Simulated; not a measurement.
## Screening in KMgF3 (Pm-3m)

Wanted: ε∞ of KMgF3 (Pm-3m) from perturbation theory, a sum over states and the RPA step of G0W0, with cost.

Main program and level: unnamed code; linear response on PBE, plane waves, PAW.

### 1. Starting point

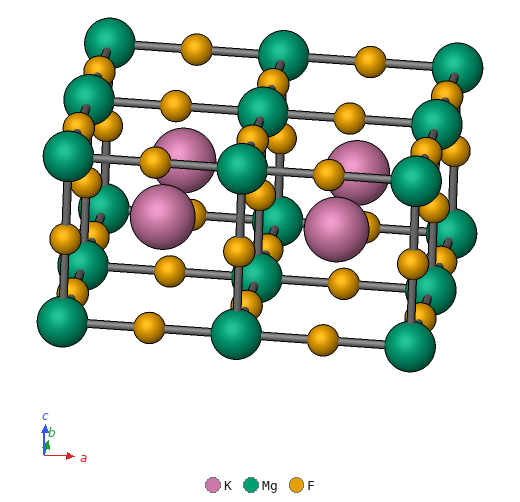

The cell as given, slightly off an axis (potassium pink, magnesium teal, fluorine orange). 2×2×1 cells are drawn. Some periodic images of atoms are drawn too.

As a file:

```cif
data_structure
_symmetry_space_group_name_H-M 'Pm-3m'
_symmetry_Int_Tables_number 221
_cell_length_a 3.9859
_cell_length_b 3.9859
_cell_length_c 3.9859
_cell_angle_alpha 90.000
_cell_angle_beta 90.000
_cell_angle_gamma 90.000
_cell_volume 63.33
loop_
_atom_site_label
_atom_site_type_symbol
_atom_site_symmetry_multiplicity
_atom_site_Wyckoff_symbol
_atom_site_fract_x
_atom_site_fract_y
_atom_site_fract_z
_atom_site_occupancy
K1 K 1 b 0.50000 0.50000 0.50000 1
Mg1 Mg 1 a 0.00000 0.00000 0.00000 1
F1 F 3 d 0.50000 0.00000 0.00000 1
```

The cell and positions come from the Crystallography Open Database and are kept as given unless a step says otherwise.

### 2. Response to a homogeneous field

ε∞ sets how strongly the crystal screens. Perturbation theory gives it with local fields and without a sum over empty bands.

This step: dielectric response by perturbation theory, PBE, plane waves, PAW; PAW set soft_1.

input.yaml reads:

```yaml
crystal:
  lattice:
    - [3.9859, 0.0, 0.0]
    - [0.0, 3.9859, 0.0]
    - [0.0, 0.0, 3.9859]
  atoms:
    - { symbol: K, position: [0.5, 0.5, 0.5] }
    - { symbol: Mg, position: [0.0, 0.0, 0.0] }
    - { symbol: F, position: [0.5, 0.0, 0.0] }
    - { symbol: F, position: [0.0, 0.5, 0.0] }
    - { symbol: F, position: [0.0, 0.0, 0.5] }
kpoints:
  mp_grid: { grid: [6, 6, 6] }
hamiltonian:
  xc: pbe
  pseudopotentials: { kind: paw, paw: { folder: soft_1 } }
scf:
  occupations: { method: fixed }
dielectric: {}
```

Command:

```
$ dft run input.yaml --threads 2 --pin off --max-ram 92160MiB --backend cuda --events-out ev --progress --plain --runs-dir out --devices 1 --max-vram 13GiB
```

Numbers of over 12 decimals in the logs are rounded to 6 here.

What it wrote:

```text
GPUs: using 1 of 1 available (devices: 1).
Engine: dft, x86_64-unknown-linux-gnu
Pseudopotentials: kind: paw
Pseudopotential: K, paw, valence charge 9, recommended cutoff 420 eV (normal), soft_1/K.paw
Pseudopotential: Mg, paw, valence charge 10, recommended cutoff 420 eV (normal), soft_1/Mg.paw
Pseudopotential: F, paw, valence charge 7, recommended cutoff 420 eV (normal), soft_1/F.paw
Functional definition: PBE
  parameter kappa = 0.804
  parameter beta = 0.066725
  exchange = pbe_x(kappa = kappa, mu = beta*pi^2/3)
  correlation = pbe_c(beta = beta)
device memory: the entry about to start is reckoned to put 1.3 GiB on a device that reports 52.5 GiB free (of which the cap on the GPU budget leaves the run 13.0 GiB)
GPU FFT provider: cuFFT
GPU libraries: cuBLAS 13.8.2, cuFFT 12.4.0, cuSOLVER 12.3.4
Crystal: 5 atoms, lattice volume = 63.326 Å³
Basis set: ecut = 420 eV, 1237 PW (Γ), exchange–correlation on 54×54×54 points (8 copies of the dense FFT grid, shifted against one another)
Bands: 25, of which v1, the nominal top of the filled ones, is band 20 counted from 1 (19 counted from 0)
Symmetry: 48 space group operations
k-points: 40 of 216 (irreducible under 8 space group operations, time reversal used)
Non-local potential: K, projectors of the file, l = 0: 3, l = 1: 2, l = 2: 2
Non-local potential: Mg, projectors of the file, l = 0: 3, l = 1: 2, l = 2: 1
Non-local potential: F, projectors of the file, l = 0: 2, l = 1: 2, l = 2: 1
PAW form: soft (Blöchl's): semilocal exchange-correlation on the pseudo side does not see the compensation charge
PAW one-centre angular grid: K, 110 points (default); XC on 64 Gauss nodes
PAW one-centre angular grid: Mg, 110 points (default); XC on 64 Gauss nodes
PAW one-centre angular grid: F, 110 points (default); XC on 64 Gauss nodes
Initial density: superposition of atomic densities (chi_scale 0.1, normalization cell, long waves kept (reshape's long-wave potential 0.00 eV rms))
Initial wavefunctions: pseudopotential atomic-orbital guess
GPU buffer pool allocated for 19683 grid points (all kernels)
GPU transforms: local potential and band sums: pruned to the plane-wave sphere, on 27×27×27
Functional: x = pbe(κ = 0.804, μ = 0.219515), c = pbe(β = 0.066725)
SCF iter   1: F=—  HF=-5897.934915 eV  |F-HF|=—  |Δ(HF+E_count)|=         —  Δρ=1.38e-1  dr2=9.73e0  ethr=3.10e-3  ⟨swp⟩=4.0  Hψ=4400  notcnv=0  defer=57
preconditioner: auto → Resta (q_TF=auto, 2.527 Å⁻¹)  ε∞=3.6  [insulator: Δε(μ)=4.860 eV  Ē_g=15.864 eV  n_scr=18 (ndim 8)  ℏωp=25.6 eV  f_vac=0.000  ε∞_Penn≈3.6]
SCF iter   2: F=—  HF=-5895.012851 eV  |F-HF|=—  |Δ(HF+E_count)|=    2.92e0  Δρ=4.81e-2  dr2=1.22e0  ethr=3.10e-3  ⟨swp⟩=3.1  Hψ=2372  notcnv=0  defer=95
SCF iter   3: F=—  HF=-5894.765643 eV  |F-HF|=—  |Δ(HF+E_count)|=   2.47e-1  Δρ=2.09e-2  dr2=3.31e-1  ethr=3.05e-3  ⟨swp⟩=2.5  Hψ=1870  notcnv=0  defer=64
SCF iter   4: F=—  HF=-5894.700285 eV  |F-HF|=—  |Δ(HF+E_count)|=   6.54e-2  Δρ=5.04e-3  dr2=1.34e-2  ethr=8.26e-4  ⟨swp⟩=3.0  Hψ=1825  notcnv=0  defer=106
SCF iter   5: F=—  HF=-5894.704017 eV  |F-HF|=—  |Δ(HF+E_count)|=   3.73e-3  Δρ=1.09e-3  dr2=4.18e-4  ethr=3.35e-5  ⟨swp⟩=2.1  Hψ=1992  notcnv=0  defer=106
SCF iter   6: F=—  HF=-5894.704271 eV  |F-HF|=—  |Δ(HF+E_count)|=   2.54e-4  Δρ=2.52e-4  dr2=2.78e-5  ethr=1.04e-6  ⟨swp⟩=2.0  Hψ=2034  notcnv=0  defer=110
SCF iter   7: F=—  HF=-5894.704314 eV  |F-HF|=—  |Δ(HF+E_count)|=   4.25e-5  Δρ=3.45e-5  dr2=4.10e-7  ethr=6.96e-8  ⟨swp⟩=2.0  Hψ=1822  notcnv=0  defer=107
SCF iter   8: F=—  HF=-5894.704537 eV  |F-HF|=—  |Δ(HF+E_count)|=   2.23e-4  Δρ=5.29e-6  dr2=1.59e-8  ethr=1.03e-9  ⟨swp⟩=2.0  Hψ=1753  notcnv=0  defer=58
SCF iter   9: F=—  HF=-5894.704537 eV  |F-HF|=—  |Δ(HF+E_count)|=   2.54e-8  Δρ=8.63e-7  dr2=3.86e-10  ethr=3.98e-11  ⟨swp⟩=2.0  Hψ=1606  notcnv=0  defer=58
SCF iter  10: F=-5894.704537 eV  HF=-5894.704537 eV  |F-HF|=7.28e-12  |Δ(HF+E_count)|=  6.96e-10  Δρ=1.23e-7  dr2=6.78e-12  ethr=1.00e-12  ⟨swp⟩=9.5  Hψ=4370  notcnv=0
SCF 1 converged in 10 iterations: F = -5894.704537 eV  dr2 = 6.78e-12
  greatest PAW one-centre occupation: 1.000 electrons in one spin orbital (limit 2), on the Mg atom at site 1 (counted from 0), in its partial waves of l = 0
the response reads at least the filled bands of the reference SCF and the lowest empty band at each k-point, and that SCF's band table does not vouch for those bands. The notice of the band table in this run's record says why
device memory: the entry about to start is reckoned to put 0.1 GiB on a device that reports 53.0 GiB free (of which the cap on the GPU budget leaves the run 13.0 GiB)
device memory: the entry about to start is reckoned to put 0.7 GiB on a device that reports 53.0 GiB free (of which the cap on the GPU budget leaves the run 13.0 GiB)
DFPT response loops at Γ: preconditioner auto → none (the input reference at scf.mixing.eps_inf says where Resta's filter doesn't serve); β = 0.50; Broyden in place of MSR1
SCF converged after 10 iterations
Free energy (F): -5894.704537 eV
Harris-Foulkes:  -5894.704537 eV  (|F-HF|=7.28e-12)
Internal energy: -5894.704537 eV  (E = F + TS)
E sigma→0 (E₀):  -5894.704537 eV
Fermi energy:    2.822184 eV
--- Per-component energies (eV) ---
  E_band       = -500.998943
  E_kinetic    = 925.270663
  E_local      = -3841.535642  (includes V_loc(G=0)·N_el)
  E_nonlocal   = 468.985020
  E_hartree    = 1369.490446
  E_xc         = -396.724200
  E_vxc        = -500.777139  (∫ρ·V_xc dr)
  E_paw        = -1698.555141  (= ΣΔE_a)
  E_vpaw       = -291.924728  (= ΣTr[D̂ρ^β])
  E_aug_tail   = 0.001871  (compensation charges beyond the density's cutoff)
  E_ewald      = -2721.637555
  E_smearing   = -0.000000  (= −TS)
  E_closure    = -0.000000  (closes the sum)
  Σ components = -5894.704537   (vs F -5894.704537, Δ=0.00e0)
--- Band table (eV; the first three rows and the last of 40) ---
  k-point 0: bands = [... 16 lower, 2.1978, 2.5015, 2.5015, 2.5015, 10.1563, 12.9138, 12.9138, 15.0380, ... 1 higher]
  k-point 1: bands = [... 16 lower, 2.1419, 2.2450, 2.4486, 2.4486, 10.6374, 13.1558, 13.2001, 15.1603, ... 1 higher]
  k-point 2: bands = [... 16 lower, 2.0247, 2.0247, 2.3453, 2.3453, 11.8130, 13.6623, 13.6675, 15.4424, ... 1 higher]
  k-point 39: bands = [... 16 lower, 1.7158, 2.8222, 2.8222, 2.8222, 13.2845, 13.2845, 13.2845, 16.7873, ... 1 higher]
--- Dielectric response (ions clamped): 1 representative field direction + reference, on 40 of 216 k-points (Σ response iterations 7) ---
  k mesh reduced under 8 symmetry operations, with k and −k counted as one. Each operation leaves every solved perturbation unchanged. A smaller set is not considered because the run solves the response to a homogeneous field
  ε∞ (high-frequency dielectric tensor):
        2.093801    -0.000000     0.000000
        0.000000     2.093801     0.000000
       -0.000000     0.000000     2.093801
  Born effective charges Z* (e; rows j = field, columns β = displacement):
    site 0:
         1.18755    0.00000   -0.00000
        -0.00000    1.18755    0.00000
        -0.00000    0.00000    1.18755
    site 1:
         2.00720    0.00000    0.00000
        -0.00000    2.00720    0.00000
        -0.00000    0.00000    2.00720
    site 2:
        -1.27428   -0.00000   -0.00000
         0.00000   -0.96024    0.00000
         0.00000    0.00000   -0.96024
    site 3:
        -0.96024   -0.00000    0.00000
        -0.00000   -1.27428    0.00000
         0.00000    0.00000   -0.96024
    site 4:
        -0.96024    0.00000    0.00000
        -0.00000   -0.96024    0.00000
         0.00000    0.00000   -1.27428
  Z* charge neutrality: 2.492e-5 e pre-enforcement
  k-mesh period / interband length: 23.9 Å / 0.84 Å = 28.32 at k = (0.0000, 0.0000, 0.0000), direct gap 7.655 eV — 14 or more, which is no proof of convergence
```

Wall time 8.4 s (1 × NVIDIA H100 80GB HBM3 (shared by 6 runs) with 2 threads of AMD EPYC 7R13 (Zen 3), shared host); peak memory 1 GiB; 7.8 s of CPU time.

One over ε∞ averages 0.48, above the quarter of exact exchange in PBE0, which should therefore fall short.

High-frequency dielectric tensor:

```
2.09 0.00 0.00
0.00 2.09 0.00
0.00 0.00 2.09
```

Born effective charge (e), principal values of the symmetric part by kind of site:

```csv
atom,atoms with these values,low,middle,high,mean
K1,1,1.19,1.19,1.19,1.19
Mg2,1,2.01,2.01,2.01,2.01
F3,3,-1.27,-0.96,-0.96,-1.06
```

In full for F3:

```
-1.27  0.00  0.00
 0.00 -0.96  0.00
 0.00  0.00 -0.96
```

### 3. Independent-particle spectrum

The independent-particle spectrum shows where the oscillator strength lies, before excitons and local fields.

This step: independent-particle optics on PBE, plane waves, PAW; PAW set soft_1.

input.yaml: that of step 2 with these lines changed.

```diff
@@ -18,2 +18,4 @@
   occupations: { method: fixed }
-dielectric: {}
+  n_extra_bands: 43
+output:
+  optics: { e_range: [0, 25], de: 0.1, sigma: 0.2 }
```

What it wrote:

```text
[...]
GPUs: using 1 of 1 available (devices: 1).
[...]
GPU FFT provider: cuFFT
GPU libraries: cuBLAS 13.8.2, cuFFT 12.4.0, cuSOLVER 12.3.4
Crystal: 5 atoms, lattice volume = 63.326 Å³
Basis set: ecut = 420 eV, 1237 PW (Γ)
Bands: 63, of which v1, the nominal top of the filled ones, is band 20 counted from 1 (19 counted from 0)
[... 1 set-up line as in the run before ...]
[...]
k-points: 20 of 216
[...]
GPU buffer pool allocated for 19683 grid points (all kernels)
[...]
SCF iter   1: F=—  HF=-5897.934369 eV  |F-HF|=—  |Δ(HF+E_count)|=         —  Δρ=1.37e-1  dr2=9.67e0  ethr=3.10e-3  ⟨swp⟩=4.1  Hψ=4661  notcnv=0  defer=770
[...]
SCF iter  10: F=-5894.704552 eV  HF=-5894.704552 eV  |F-HF|=9.09e-13  |Δ(HF+E_count)|=  1.09e-10  Δρ=2.08e-8  dr2=2.14e-13  ethr=1.00e-12  ⟨swp⟩=14.7  Hψ=9966  notcnv=0
SCF 1 converged in 10 iterations: F = -5894.704552 eV  dr2 = 2.14e-13
[...]
Optics k sum: 0 of 20 k-points
Optics k sum: 1 of 20 k-points
[...]
Optics k sum: 20 of 20 k-points
[...]
SCF converged after 10 iterations
Free energy (F): -5894.704552 eV
[...]
Internal energy: -5894.704552 eV  (E = F + TS)
E sigma→0 (E₀):  -5894.704552 eV
Fermi energy:    2.822588 eV
[...]
--- Band table (eV; the first three rows and the last of 20) ---
  k-point 0: bands = [... 16 lower, 2.1982, 2.5020, 2.5020, 2.5020, 10.1565, 12.9139, 12.9139, 15.0379, ... 39 higher]
  k-point 1: bands = [... 16 lower, 2.1423, 2.2455, 2.4491, 2.4491, 10.6377, 13.1559, 13.2002, 15.1602, ... 39 higher]
  k-point 2: bands = [... 16 lower, 2.0251, 2.0251, 2.3458, 2.3458, 11.8133, 13.6624, 13.6676, 15.4423, ... 39 higher]
  k-point 19: bands = [... 16 lower, 1.7167, 2.8226, 2.8226, 2.8226, 13.2845, 13.2845, 13.2845, 16.7872, ... 39 higher]
```

Wall time 17 s (1 × NVIDIA H100 80GB HBM3 (shared by 6 runs) with 2 threads); peak memory 1.2 GiB; 27 s of CPU time.

Numbers from this step:

- ε∞ without local fields (xx, yy, zz): 2.170, 2.170, 2.170
- electrons in the f-sum (xx, yy, zz): 21.00, 21.00, 21.00
- bands in the explicit sum (the static value is completed to all bands): 63

The sum gives ε∞ = 2.17 without local fields.

The ε₂, xx=yy=zz has structure finer than the step of the table below, so its rows give means over 1 eV, whole bins alone (the curve runs from 0 to 25 eV). Peaks (eV: height): 11.5: 2.71, 16.3: 1.74, 17.8: 1.93, 20.0: 3.17, 21.7: 4.63, 23.4: 1.67.

Independent particles, no local fields, Gaussian width 0.2 eV. The ε₂, xx=yy=zz by photon energy; means over each step:

```csv
photon energy (eV),"ε₂, xx=yy=zz"
6,0
7,0.00143
8,0.277
9,0.565
10,0.795
11,2.09
12,1.72
13,1.32
14,0.692
15,0.798
16,1.23
17,1.07
18,1.63
19,1.93
20,2.92
21,2.37
22,3.08
23,1.02
24,0.897
```

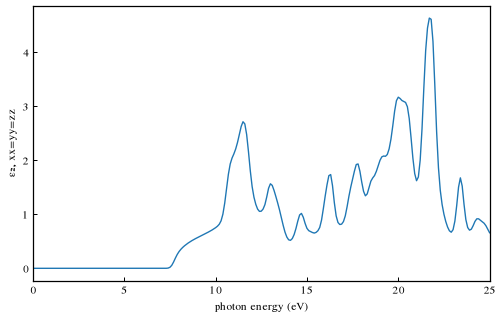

ε₂, xx=yy=zz against photon energy.

The loss function, xx=yy=zz has structure finer than the step of the table below, so its rows give means over 2 eV, whole bins alone (the curve runs from 0 to 25 eV). Peaks (eV: height): 12.0: 0.437, 20.9: 0.502, 23.0: 1.39, 24.0: 1.38.

Independent particles, no local fields, Gaussian width 0.2 eV. Loss function, xx=yy=zz against photon energy; means over each step:

```csv
photon energy (eV),"loss function, xx=yy=zz"
6,0
8,0.0318
10,0.0857
12,0.284
14,0.267
16,0.184
18,0.208
20,0.287
22,0.428
24,1.06
```

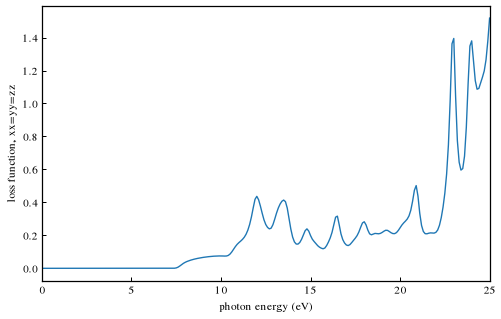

Loss function, xx=yy=zz, plotted against photon energy.

### 4. RPA screening from the G0W0 run

Now the one-shot GW correction: screening in the RPA, then the self-energy of the levels asked for. This step takes PAW set soft_1 files.

This step: G0W0 on PBE, plane waves, PAW; PAW set soft_1.

input.yaml, the sections that differ from step 3:

```yaml
kpoints:
  mp_grid: { grid: [4, 4, 4] }
scf:
  occupations: { method: fixed }
gw:
  n_empty_bands: 406
  ecut_chi: 200.0
  qp_bands: [v2, c2]
  qp_kpoints: band_edges
  screening: { model: contour_deformation }
# crystal, hamiltonian: as in step 3
# output: removed
```

What it wrote:

```text
GPUs: using 1 of 1 available (devices: 1).
[...]
GPU FFT provider: cuFFT
GPU libraries: cuBLAS 13.8.2, cuFFT 12.4.0, cuSOLVER 12.3.4
Crystal: 5 atoms, lattice volume = 63.326 Å³
Basis set: ecut = 420 eV, 1237 PW (Γ)
Bands: 25, of which v1, the nominal top of the filled ones, is band 20 counted from 1 (19 counted from 0)
[... 1 set-up line as in the run before ...]
[...]
k-points: 10 of 64
[...]
1    22     13.4064    -5.8786    -3.5546   -11.4573  0.8856    15.4503    15.4306  root
[...]
9    19      2.8226   -32.0704     5.2878   -24.1569  0.8076     0.1369     0.1968  root
     9    20      2.8226   -32.0704     5.2878   -24.1569  0.8076     0.1369     0.1968  root
     9    21     13.2845    -6.2326    -3.6462   -11.9028  0.8864    15.3278    15.3086  root
     9    22     13.2845    -6.2326    -3.6462   -11.9028  0.8864    15.3278    15.3086  root
[key lines of the parts left out:]
SCF converged after 8 iterations
Free energy (F): -5894.704414 eV
Fermi energy:    2.822569 eV
```

The job ended after 21 s (1 × NVIDIA H100 80GB HBM3 (shared by 6 runs) with 2 threads; peak memory 1.4 GiB; 17 s of CPU time).

Numbers from this step:

| Quantity | Value |
| --- | --- |
| bands summed | 426 |
| RPA ε∞ on this mesh (eigenvalues) | 2.007, 2.007, 2.007 |
| plane waves in the screening matrix | 437 |
| G0W0 gap on the mesh | 11.34 eV |
| k of the valence top | -0.5, -0.5, -0.5 |
| k of the conduction bottom | 0, 0, 0 |
| starting gap on the mesh | 7.334 eV |
| least direct G0W0 gap on the computed points | 11.67 eV |

The gap on the mesh goes from 7.33 eV to 11.34 eV, a correction of +4.00 eV. Between the two edge states, bare exchange in place of the xc potential would open the gap by 12.59 eV, and correlation takes back 8.59 eV.

Mean over the mesh in bins of 0.25 1/Å. Static inverse dielectric function, diagonal against length of q+G:

```csv
length of q+G (Å⁻¹),"static inverse dielectric function, diagonal"
0.50,0.522
0.96,0.573
1.53,0.654
2.04,0.723
2.51,0.782
3.01,0.836
3.49,0.875
4.25,0.916
4.76,0.934
5.26,0.949
5.75,0.961
6.25,0.971
6.75,0.979
7.19,0.984
```

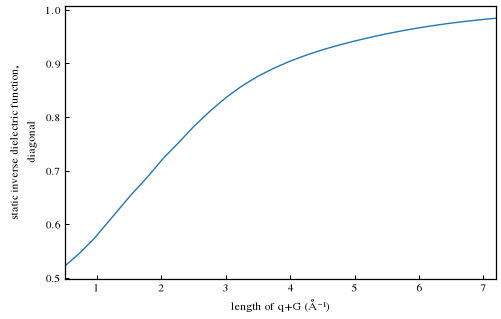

Static inverse dielectric function, diagonal, plotted against length of q+G.

### 5. The values together

Times are wall times on 1 × NVIDIA H100 80GB HBM3 (shared by 6 runs) with 2 threads of AMD EPYC 7R13 (Zen 3), shared host, good to a factor of about two.

```csv
method,mesh,"ε∞, low",middle,high,mean,time
perturbation theory (local fields and xc kernel),6×6×6,2.09,2.09,2.09,2.09,8.4 s
sum over states (no local fields),6×6×6,2.17,2.17,2.17,2.17,17 s
"RPA with local fields, on the GW mesh",4×4×4,2.01,2.01,2.01,2.01,21 s
```

### 6. What came out

```
perturbation theory (local fields and xc kernel) : 2.09, 2.09, 2.09
sum over states (no local fields)                : 2.17, 2.17, 2.17
RPA with local fields, on the GW mesh            : 2.01, 2.01, 2.01
```

What this shows: Mean Born effective charge: K1 1.19, Mg2 2.01, F3 -1.06 e. The most distinct maxima of the ε₂, xx=yy=zz lie at 11.5, 16.3, 17.8, 20.0 and 21.7 eV, the highest at 21.7 eV. The most distinct maxima of the loss function, xx=yy=zz lie at 12.0, 20.9, 23.0 and 24.0 eV, the highest at 23 eV. The sum without local fields gives 2.17 in the mean against 2.09 by perturbation theory; local fields lower ε∞ and the xc kernel gives part of it back, though the sum also carries the error of its own mesh. The RPA values on the 4×4×4 mesh average 0.96 times those of perturbation theory (means 2.01 and 2.09). Without the xc kernel RPA should lie a little lower, as the mean does. PBE usually puts the gap too low, which tends to raise ε∞. Ions are clamped, so the lattice part of the static constant is not in these numbers.

[Paths, hosts, dates, memory and timing lines, banners, echoed tables and standing remarks are left out of the program output.]

[Logs are printed without paths, hosts, clocks, repeated set-up lines and the standing remarks that a program may print on its own settings, such as how far it seeks lower states.]

[Runs of the session that timed out or met a known fault of the program may be left out.]

[Cells called generated may have been cut or substituted from an entry of the Crystallography Open Database or the Materials Project.]

[Hosts, paths, dates, database ids (printed as entryN), source tags and the programs' standing remarks are cut or masked in the printed files.]
